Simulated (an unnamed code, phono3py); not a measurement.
# BaO (Fm-3m): lattice thermal conductivity, part 3 of 4

Aim: the lattice thermal conductivity of BaO against temperature, and which phonons carry it.

Experimental results on record:
- thermal conductivity 2.3 W/m/K near room temperature (given in “Combining the AFLOW GIBBS and Elastic Libraries to efficiently and robustly screen thermo-mechanical properties of solids”, 2017, arXiv:1611.05714)
- thermal conductivity 2.3 W/m/K near room temperature (given in “Predicting the lattice thermal conductivity of solids by solving the Boltzmann transport equation: AFLOW - AAPL an automated, accurate and efficient framework”, 2017, arXiv:1611.05481)

unnamed code; DFT LDA, scalar-relativistic, plane waves, PAW; PAW set soft_1.

So far, κ at 300 K (relaxation time) (W/m/K): step 6 (a cheap rung) 6.55. Also highest frequency (cm⁻¹): step 6 404. The relaxed cell has a = 5.434 Å (conventional setting).

The database entry behind the starting cell differs from later determinations by our own check (about 0.7 % short), so it need not match the best structure at ambient conditions.

## Step 7: Third-order constants and the Boltzmann equation, k-mesh 6×6×6, third order supercell 3×3×3

The supercell must be wider than twice the pair cutoff, and the number of displaced cells grows with the pairs inside it, which is where the cost lies.

Contents of input.yaml:

```yaml
crystal:
  lattice:
    - [0.0, 2.7170914796, 2.7170914796]
    - [2.7170914796, 0.0, 2.7170914796]
    - [2.7170914796, 2.7170914796, 0.0]
  atoms:
    - { symbol: Ba, position: [0.0, 0.0, 0.0] }
    - { symbol: O, position: [0.5, 0.5, 0.5] }
kpoints:
  mp_grid: { grid: [6, 6, 6] }
hamiltonian:
  xc: lda
  pseudopotentials: { kind: paw, paw: { folder: soft_1 }, xc_functional: pbe }
scf:
  occupations: { method: fixed }
  lower_state_search: "off"
output:
  eigenvalues: true
phonons:
  method: fd
  dielectric: true
  qmesh: [6, 6, 6]
  temperatures: { t_max: 1000, t_step: 50 }
  qpath:
    path:
      - [[0.0, 0.0, 0.0], [0.5, 0.0, 0.5], [0.625, 0.25, 0.625]]
      - [[0.375, 0.375, 0.75], [0.0, 0.0, 0.0], [0.5, 0.5, 0.5], [0.5, 0.25, 0.75], [0.5, 0.0, 0.5]]
    npoints: 10
  third_order: { supercell: [3, 3, 3], pair_cutoff: 3.993 }
  lattice_thermal_conductivity:
    qmesh: [19, 19, 19]
    temperatures: [50.0, 100.0, 150.0, 200.0, 300.0, 400.0, 500.0, 600.0, 800.0, 1000.0]
    isotope_mass_variance:
      - { species: Ba, variance: 6.237e-05 }
      - { species: O, variance: 3.359e-05 }
```

On the command line:

```console
$ dft run input.yaml --threads 8 --pin off --max-ram 19456MiB --backend cpu --events-out ev --progress --plain --runs-dir out
```

Numbers of over 12 decimals in the logs are rounded to 6 here.

What it wrote:

```text
[...]
Warning: phonons.third_order: as it is cut ahead of every solve, the batch solves 75 displaced supercells where 50 would do. It runs under 48 of the 1296 operations that the crystal's space group holds on the batch's supercell: the run's FFT boxes carry no more. The force constants lose no accuracy. For the smaller batch, try basis.xc_grid above 1 where it is 1, a denser FFT box (accuracy: high where it is lower, or a larger basis.ecutrho_ratio), or the same crystal shifted so that one of its atoms lies at the cell's origin: each can bring back operations that the batch needs, and none is sure to; [rest of the remark cut]
[...]
Crystal: 12 atoms, lattice volume = 240.710 Å³
Basis set: ecut = 420 eV, 4661 PW (Γ), FFT grids on a1, −a1+a2+a3, −a1+a3
Bands: 60, of which v1, the nominal top of the filled ones, is band 48 counted from 1 (47 counted from 0)
Symmetry: 24 space group operations
k-points: 16 of 36
[...]
SCF iter   1: F=—  HF=-38026.364196 eV  |F-HF|=—  |Δ(HF+E_count)|=         —  Δρ=1.28e-8  dr2=3.17e-13  ethr=1.00e-12  ⟨swp⟩=3.0  Hψ=2439  notcnv=0
[...]
SCF iter   2: F=-38026.364196 eV  HF=-38026.364196 eV  |F-HF|=0.00e0  |Δ(HF+E_count)|=  7.28e-12  Δρ=4.96e-9  dr2=7.33e-14  ethr=1.00e-12  ⟨swp⟩=2.2  Hψ=1800  notcnv=0
SCF 1 converged in 2 iterations: F = -38026.364196 eV  dr2 = 7.33e-14
[...]
Crystal: 2 atoms, lattice volume = 40.118 Å³
Basis set: ecut = 420 eV, 749 PW (Γ), exchange–correlation on 54×54×54 points (8 copies of the dense FFT grid, shifted against one another)
Bands: 12, of which v1, the nominal top of the filled ones, is band 8 counted from 1 (7 counted from 0)
Symmetry: 48 space group operations
k-points: 30 of 216 (irreducible under 8 space group operations, time reversal used)
[...]
SCF iter   7: F=-6337.727366 eV  HF=-6337.727366 eV  |F-HF|=2.73e-12  |Δ(HF+E_count)|=  2.46e-11  Δρ=1.38e-7  dr2=4.58e-12  ethr=1.00e-12  ⟨swp⟩=2.0  Hψ=720  notcnv=0
SCF 2 converged in 7 iterations: F = -6337.727366 eV  dr2 = 4.58e-12
[...]
NSCF: frozen V_eff on 2 k-points
[...]
Symmetry: 2 space group operations
k-points: 16 of 36 (time reversal used)
[...]
SCF iter   8: F=-38026.364178 eV  HF=-38026.364178 eV  |F-HF|=1.46e-11  |Δ(HF+E_count)|=  1.46e-11  Δρ=4.45e-8  dr2=4.29e-12  ethr=1.00e-12  ⟨swp⟩=4.0  Hψ=3786  notcnv=0
SCF 3 converged in 8 iterations: F = -38026.364178 eV  dr2 = 4.29e-12
[...]
Symmetry: 1 space group operations
k-points: 20 of 36 (time reversal used)
[...]
SCF iter   8: F=-38026.364183 eV  HF=-38026.364183 eV  |F-HF|=7.28e-12  |Δ(HF+E_count)|=    0.00e0  Δρ=4.18e-8  dr2=3.92e-12  ethr=1.00e-12  ⟨swp⟩=4.0  Hψ=4842  notcnv=0
SCF 4 converged in 8 iterations: F = -38026.364183 eV  dr2 = 3.92e-12
[...]
SCF iter   8: F=-38026.364186 eV  HF=-38026.364186 eV  |F-HF|=7.28e-12  |Δ(HF+E_count)|=  2.91e-11  Δρ=1.39e-8  dr2=3.70e-13  ethr=1.00e-12  ⟨swp⟩=4.8  Hψ=4149  notcnv=0
SCF 5 converged in 8 iterations: F = -38026.364186 eV  dr2 = 3.70e-13
[...]
SCF iter   4: F=-38026.364186 eV  HF=-38026.364186 eV  |F-HF|=2.18e-11  |Δ(HF+E_count)|=  7.28e-12  Δρ=5.51e-8  dr2=3.53e-12  ethr=1.00e-12  ⟨swp⟩=4.0  Hψ=3932  notcnv=0
SCF 6 converged in 4 iterations: F = -38026.364186 eV  dr2 = 3.53e-12
[...]
SCF iter   8: F=-38026.364187 eV  HF=-38026.364187 eV  |F-HF|=7.28e-12  |Δ(HF+E_count)|=  7.28e-12  Δρ=2.83e-8  dr2=9.72e-13  ethr=1.00e-12  ⟨swp⟩=5.0  Hψ=4912  notcnv=0
SCF 7 converged in 8 iterations: F = -38026.364187 eV  dr2 = 9.72e-13
[...]
SCF iter   4: F=-38026.364186 eV  HF=-38026.364186 eV  |F-HF|=0.00e0  |Δ(HF+E_count)|=  1.46e-11  Δρ=5.73e-8  dr2=2.61e-12  ethr=1.00e-12  ⟨swp⟩=4.0  Hψ=4746  notcnv=0
SCF 8 converged in 4 iterations: F = -38026.364186 eV  dr2 = 2.61e-12
Basis set: ecut = 420 eV, 4705 PW (Γ), FFT grids on a1, a2, −3a1−3a2+a3
SCF iter   1: F=—  HF=-38026.364194 eV  |F-HF|=—  |Δ(HF+E_count)|=         —  Δρ=8.60e-9  dr2=1.22e-13  ethr=1.00e-12  ⟨swp⟩=3.0  Hψ=2384  notcnv=0
[...]
SCF iter   2: F=-38026.364194 eV  HF=-38026.364194 eV  |F-HF|=1.46e-11  |Δ(HF+E_count)|=  7.28e-12  Δρ=3.01e-9  dr2=3.24e-14  ethr=1.00e-12  ⟨swp⟩=2.1  Hψ=1798  notcnv=0
SCF 9 converged in 2 iterations: F = -38026.364194 eV  dr2 = 3.24e-14
[...]
SCF iter   4: F=—  HF=-38026.364180 eV  |F-HF|=—  |Δ(HF+E_count)|=   5.18e-7  Δρ=4.95e-6  dr2=6.15e-8  ethr=2.35e-9  ⟨swp⟩=2.1  Hψ=1577  notcnv=0  defer=124
[...]
SCF iter   7: F=—  HF=-171118.636136 eV  |F-HF|=—  |Δ(HF+E_count)|=   8.96e-8  Δρ=6.26e-7  dr2=3.03e-9  ethr=1.14e-10  ⟨swp⟩=2.0  Hψ=3255  notcnv=0  defer=389
SCF iter   8: F=-171118.636136 eV  HF=-171118.636136 eV  |F-HF|=0.00e0  |Δ(HF+E_count)|=   1.54e-9  Δρ=1.97e-7  dr2=3.59e-10  ethr=1.00e-12  ⟨swp⟩=4.1  Hψ=6068  notcnv=0
SCF 125 converged in 8 iterations: F = -171118.636136 eV  dr2 = 3.59e-10
[...]
SCF iter   8: F=-171118.636017 eV  HF=-171118.636017 eV  |F-HF|=1.46e-10  |Δ(HF+E_count)|=   1.48e-9  Δρ=2.03e-7  dr2=4.20e-10  ethr=1.00e-12  ⟨swp⟩=4.2  Hψ=6118  notcnv=0
SCF 126 converged in 8 iterations: F = -171118.636017 eV  dr2 = 4.20e-10
[...]
SCF iter   8: F=-171118.636408 eV  HF=-171118.636408 eV  |F-HF|=8.73e-11  |Δ(HF+E_count)|=   1.54e-9  Δρ=2.03e-7  dr2=4.08e-10  ethr=1.00e-12  ⟨swp⟩=4.1  Hψ=6093  notcnv=0
SCF 127 converged in 8 iterations: F = -171118.636408 eV  dr2 = 4.08e-10
[...]
SCF iter   8: F=-171118.635760 eV  HF=-171118.635760 eV  |F-HF|=8.73e-11  |Δ(HF+E_count)|=   1.46e-9  Δρ=1.99e-7  dr2=3.69e-10  ethr=1.00e-12  ⟨swp⟩=4.1  Hψ=6062  notcnv=0
SCF 128 converged in 8 iterations: F = -171118.635760 eV  dr2 = 3.69e-10
[...]
SCF iter   8: F=-171118.636393 eV  HF=-171118.636393 eV  |F-HF|=2.04e-10  |Δ(HF+E_count)|=   1.54e-9  Δρ=1.92e-7  dr2=3.67e-10  ethr=1.00e-12  ⟨swp⟩=4.1  Hψ=6074  notcnv=0
SCF 129 converged in 8 iterations: F = -171118.636393 eV  dr2 = 3.67e-10
[...]
SCF iter   8: F=-171118.635747 eV  HF=-171118.635747 eV  |F-HF|=1.75e-10  |Δ(HF+E_count)|=   1.51e-9  Δρ=2.07e-7  dr2=4.05e-10  ethr=1.00e-12  ⟨swp⟩=4.1  Hψ=6121  notcnv=0
SCF 130 converged in 8 iterations: F = -171118.635747 eV  dr2 = 4.05e-10
SCF converged after 2 iterations
Free energy (F): -38026.364196 eV
[...]
Internal energy: -38026.364196 eV  (E = F + TS)
E sigma→0 (E₀):  -38026.364196 eV
Fermi energy:    9.022874 eV
[...]
--- Band table (eV; the first three rows and the last of 16) ---
  k-point 0: bands = [... 44 lower, 8.3799, 8.6942, 8.6942, 9.0229, 10.7091, 12.6194, 13.3569, 13.3569, ... 8 higher]
  k-point 1: bands = [... 44 lower, 8.3891, 8.5570, 8.5570, 8.7265, 11.1671, 12.4471, 13.0350, 13.1377, ... 8 higher]
  k-point 2: bands = [... 44 lower, 8.3340, 8.3340, 8.5897, 8.5897, 11.5216, 11.5216, 13.2428, 13.2428, ... 8 higher]
  k-point 15: bands = [... 44 lower, 8.6739, 8.6739, 8.8746, 8.8746, 12.0348, 12.0348, 12.4050, 12.4050, ... 8 higher]
[...]
ASR residual: 4.860e-4 → 0.000e0 eV/Å²; symmetrization residual: 1.386e-4 eV/Å²
  largest component of a force at the reference: 1.6e-22 eV/Å
  ASR residual per site (eV/Å²): 4.05e-5 4.86e-4
  Γ frequencies (cm⁻¹): 0.00 0.00 0.00 82.56 82.56 82.56
[...]
ε∞ (high-frequency dielectric tensor):
        4.270621    -0.000000     0.000000
        0.000000     4.270621    -0.000000
        0.000000     0.000000     4.270621
[...]
Born effective charges Z* (e; rows j = field, columns β = displacement):
    site 0:
         2.79806    0.00000   -0.00000
         0.00000    2.79806    0.00000
         0.00000   -0.00000    2.79806
    site 1:
        -2.79806   -0.00000    0.00000
        -0.00000   -2.79806   -0.00000
         0.00000    0.00000   -2.79806
  Z* charge neutrality: 5.494e-6 e pre-enforcement
[...]
optical modes at Γ without the LO–TO term, one row a degenerate level:
      ω (cm⁻¹)  modes    IR ((D/Å)²/amu)
         82.56      3            37.8151
  optical modes at Γ + LO–TO along q̂ = [1.0000, 0.0000, 0.0000]:
      ω (cm⁻¹)  modes    IR ((D/Å)²/amu)
         82.56      2            25.2100
        404.64      1            12.6050
  optical modes at Γ + LO–TO along q̂ = [0.0000, 1.0000, 0.0000]:
      ω (cm⁻¹)  modes    IR ((D/Å)²/amu)
         82.56      2            25.2100
        404.64      1            12.6050
  optical modes at Γ + LO–TO along q̂ = [0.0000, 0.0000, 1.0000]:
      ω (cm⁻¹)  modes    IR ((D/Å)²/amu)
         82.56      2            25.2100
        404.64      1            12.6050
--- Phonons (by wavevector): 16 wavevectors in 10 supercells ---
[...]
joined force constants: q→R imaginary residual 2.62e-19
[...]
50.00           24.6556         26.9610           8          converged          5.357e-1
      100.00            8.9080          9.6262           8          converged          5.218e-1
      150.00            6.0085          6.4753           8          converged          5.203e-1
      200.00            4.6745          5.0333           8          converged          5.201e-1
      300.00            3.3068          3.5556           8          converged          5.200e-1
      400.00            2.5965          2.7868           8          converged          5.199e-1
      500.00            2.1642          2.3180           8          converged          5.199e-1
      600.00            1.8755          2.0045           8          converged          5.199e-1
      800.00            1.5175          1.6148           8          converged          5.199e-1
     1000.00            1.3058          1.3839           8          converged          5.198e-1
```

Run time: 23 min. Hardware: 8 threads of Arm Neoverse V1, shared host; peak memory 10 GiB; 3 h of CPU time.

This step gave:

```
Γ frequencies                              : 0, 0, 0, 82.56, 82.56, 82.56 cm⁻¹ (negative: imaginary)
zero-point energy                          : 0.05855 eV/cell
highest frequency                          : 404.6 cm⁻¹
κ at 300 K (relaxation time)               : 3.307 W/m/K
κ at 300 K (full solution)                 : 3.556 W/m/K
mean free path at half of κ                : 3.49 nm
share of κ above the three lowest branches : 0.303
third-order blocks                         : 350
periodic aliases dropped                   : 24
largest relative sum-rule correction       : 0.2409
displaced cells, third order               : 75
```

LO-TO term included. Phonon branches along the path, in cm⁻¹:

| point | branch 1 | branch 2 | branch 3 | branch 4 | branch 5 | branch 6 |
| --- | --- | --- | --- | --- | --- | --- |
| Γ | 0 | 0 | 0 | 83 | 83 | 405 |
| X | 72 | 72 | 116 | 116 | 130 | 154 |
| U | 78 | 116 | 125 | 160 | 169 | 256 |
| jump to K | 78 | 116 | 125 | 160 | 169 | 256 |
| Γ | 0 | 0 | 0 | 83 | 83 | 405 |
| L | 61 | 61 | 162 | 221 | 221 | 389 |
| W | 98 | 115 | 115 | 154 | 154 | 263 |
| X | 72 | 72 | 116 | 116 | 130 | 154 |

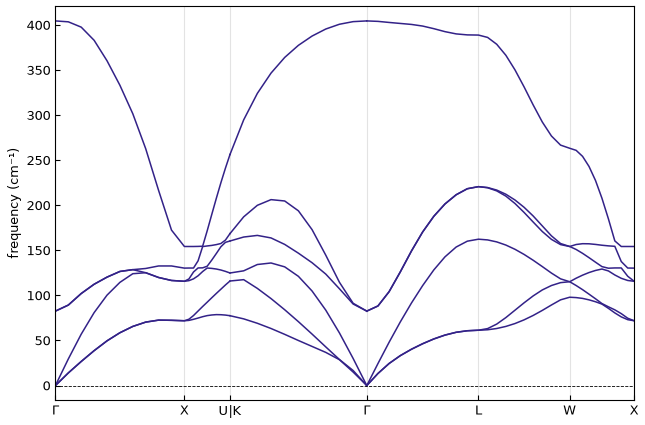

Phonon branches along the path.

W/m/K. Kappa, by row:

| T (K) | RTA xx | RTA yy | RTA zz | full xx | full yy | full zz | coherence part xx | coherence part yy | coherence part zz | ending | iterations | least Ritz value |
| --- | --- | --- | --- | --- | --- | --- | --- | --- | --- | --- | --- | --- |
| 50 | 24.66 | 24.66 | 24.66 | 26.96 | 26.96 | 26.96 | 0.04499 | 0.04499 | 0.04499 | converged | 8 | 0.536 |
| 100 | 8.908 | 8.908 | 8.908 | 9.626 | 9.626 | 9.626 | 0.08514 | 0.08514 | 0.08514 | converged | 8 | 0.522 |
| 150 | 6.009 | 6.009 | 6.009 | 6.475 | 6.475 | 6.475 | 0.1196 | 0.1196 | 0.1196 | converged | 8 | 0.52 |
| 200 | 4.674 | 4.674 | 4.674 | 5.033 | 5.033 | 5.033 | 0.1463 | 0.1463 | 0.1463 | converged | 8 | 0.52 |
| 300 | 3.307 | 3.307 | 3.307 | 3.556 | 3.556 | 3.556 | 0.188 | 0.188 | 0.188 | converged | 8 | 0.52 |
| 400 | 2.597 | 2.597 | 2.597 | 2.787 | 2.787 | 2.787 | 0.2211 | 0.2211 | 0.2211 | converged | 8 | 0.52 |
| 500 | 2.164 | 2.164 | 2.164 | 2.318 | 2.318 | 2.318 | 0.2485 | 0.2485 | 0.2485 | converged | 8 | 0.52 |
| 600 | 1.876 | 1.876 | 1.876 | 2.005 | 2.005 | 2.005 | 0.2718 | 0.2718 | 0.2718 | converged | 8 | 0.52 |
| 800 | 1.517 | 1.517 | 1.517 | 1.615 | 1.615 | 1.615 | 0.3089 | 0.3089 | 0.3089 | converged | 8 | 0.52 |
| 1000 | 1.306 | 1.306 | 1.306 | 1.384 | 1.384 | 1.384 | 0.3366 | 0.3366 | 0.3366 | converged | 8 | 0.52 |

Lattice thermal conductivity against temperature:

```csv
temperature (K),RTA xx (W/m/K),full xx (W/m/K)
50,24.7,27.0
100,8.91,9.63
150,6.01,6.47
200,4.67,5.03
300,3.31,3.56
400,2.60,2.79
500,2.16,2.32
600,1.88,2.00
800,1.52,1.61
1000,1.31,1.38
```

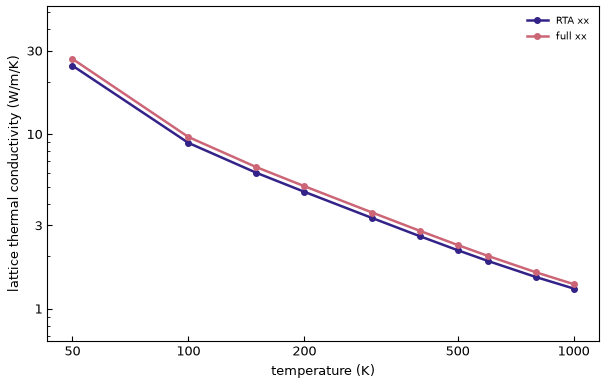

Lattice thermal conductivity, plotted against temperature.

The modes has structure finer than the step of the table below, so its rows give means over 20 cm⁻¹, whole bins alone (the curve runs from -10 to 426 cm⁻¹). Peaks (cm⁻¹: height): Ba 75.0: 0.0478, 132.6: 0.042; O 160.1: 0.0302, 376.8: 0.00849.

Phonopy on the run's constants, 19x19x19 mesh, Gaussian sigma 3.1 cm⁻¹. Modes against wavenumber; means over each step; values in 1/cm⁻¹/cell:

| wavenumber (cm⁻¹) | Ba | O |
| --- | --- | --- |
| 0 | 4.2e-5 | 2.9e-6 |
| 20 | 0.00122 | 6.9e-5 |
| 40 | 0.00791 | 1.6e-4 |
| 60 | 0.0317 | 3.5e-4 |
| 80 | 0.0393 | 0.00109 |
| 100 | 0.0197 | 0.00136 |
| 120 | 0.0186 | 0.00641 |
| 140 | 0.0250 | 0.0147 |
| 160 | 0.00487 | 0.0265 |
| 180 | 1.9e-4 | 0.0235 |
| 200 | 8.4e-5 | 0.0236 |
| 220 | 3.5e-5 | 0.00672 |
| 240 | 4.3e-5 | 0.00210 |
| 260 | 4.9e-5 | 0.00342 |
| 280 | 6.2e-5 | 0.00435 |
| 300 | 7.5e-5 | 0.00490 |
| 320 | 1.0e-4 | 0.00570 |
| 340 | 1.5e-4 | 0.00640 |
| 360 | 2.2e-4 | 0.00720 |
| 380 | 3.3e-4 | 0.00802 |
| 400 | 2.7e-4 | 0.00342 |

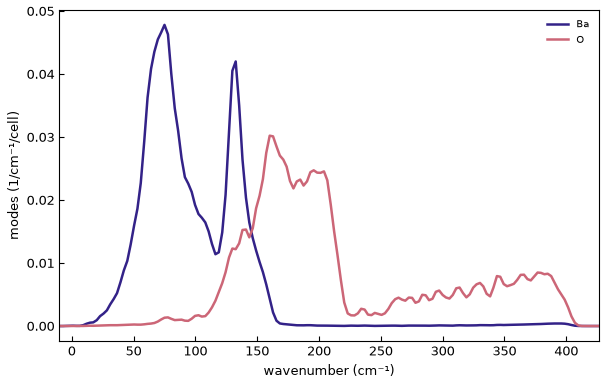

Modes, plotted against wavenumber.

Distinct triplets, nearest first. Third order norms, by row:

```csv
sites,side 1 (Å),side 2 (Å),side 3 (Å),norm of the 27 components (eV/Å³)
Ba-Ba-Ba,0,0,0,0
O-O-O,0,0,0,0
Ba-O-O,0,2.72,2.72,7.033
Ba-O-Ba,0,2.72,2.72,9.212
Ba-O-O,2.72,2.72,3.84,0.948
Ba-O-Ba,2.72,2.72,3.84,0.827
Ba-Ba-Ba,0,3.84,3.84,2.062
Ba-Ba-Ba,3.84,3.84,3.84,0.103
O-O-O,0,3.84,3.84,1.075
O-O-O,3.84,3.84,3.84,0.119
```

Born charge (rows field, columns displacement) (e), principal values of the symmetric part by kind of site:

```
atom  atoms with these values    low  middle   high   mean
 Ba1                        1   2.80    2.80   2.80   2.80
  O2                        1  -2.80   -2.80  -2.80  -2.80
```

In full for Ba1:

```
2.80 0.00 0.00
0.00 2.80 0.00
0.00 0.00 2.80
```

RTA, 300 K. Kappa by branch, by row:

| branch (by rank) | mean frequency (THz) | mean rms speed (km/s) | median lifetime (ps) | share of kappa |
| --- | --- | --- | --- | --- |
| 1 | 2.02 | 1.11 | 1.11 | 0.16 |
| 2 | 2.45 | 1.77 | 2.01 | 0.345 |
| 3 | 3.88 | 1.56 | 1.09 | 0.192 |
| 4 | 4.86 | 2.55 | 0.167 | 0.055 |
| 5 | 5.41 | 2.46 | 0.135 | 0.047 |
| 6 | 9.7 | 4.44 | 0.412 | 0.201 |

Table of spectral kappa at 300 K by frequency; read off at these points; values in W/m/K/THz:

```
frequency (THz)  relaxation time (W/m/K/THz)  full solution (W/m/K/THz)
           0.25                        0.387                      0.390
           0.75                        0.721                      0.750
           1.75                        0.512                      0.556
           2.25                          0.7                      0.733
           2.75                        0.772                      0.828
           3.25                        0.326                      0.350
           3.75                        0.215                      0.233
           4.25                        0.302                      0.339
           5.25                        0.256                      0.317
           5.75                        0.107                      0.120
           6.75                       0.0163                     0.0115
           7.25                       0.0397                     0.0269
           8.25                       0.0658                     0.0696
           8.75                        0.113                      0.123
           9.25                        0.126                      0.140
          10.25                        0.156                      0.172
          10.75                        0.190                      0.204
          11.75                       0.0452                     0.0555
          12.25                       3.9e-4                    0.00109
```

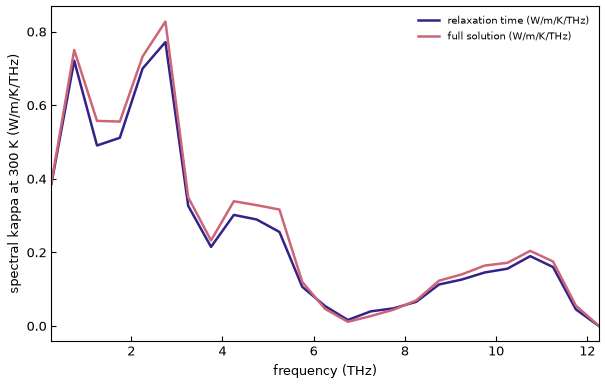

Spectral kappa at 300 K against frequency.

Relaxation-time solution. The share of κ carried by shorter paths by mean free path:

```csv
mean free path (nm),50 K,300 K,1000 K
0.316,0,0.01,0.139
1,0,0.125,0.518
3.16,0.003,0.466,0.754
10,0.025,0.722,0.856
31.6,0.132,0.831,0.884
100,0.414,0.876,0.947
316,0.576,0.943,1
1000,0.719,1,1
3160,0.793,1,1
10000,1,1,1
```

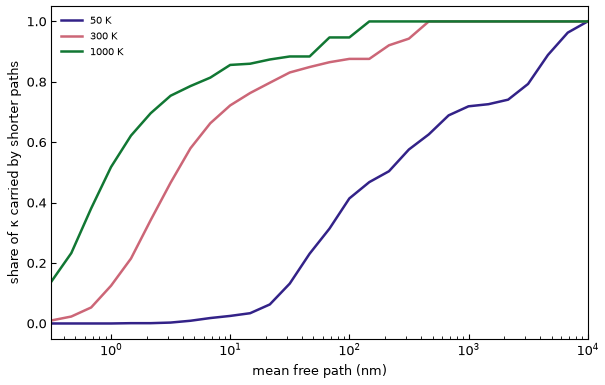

Share of κ carried by shorter paths, plotted against mean free path.

(Part 3 of 4 ends here.)

[Logs are printed without paths, hosts, clocks, repeated set-up lines and the standing remarks that a program may print on its own settings, such as how far it seeks lower states.]

[Hosts, paths, dates, database ids (printed as entryN), source tags and the programs' standing remarks are cut or masked in the printed files.]

[A step with changed settings may run another functional than the one named; its input shows which.]
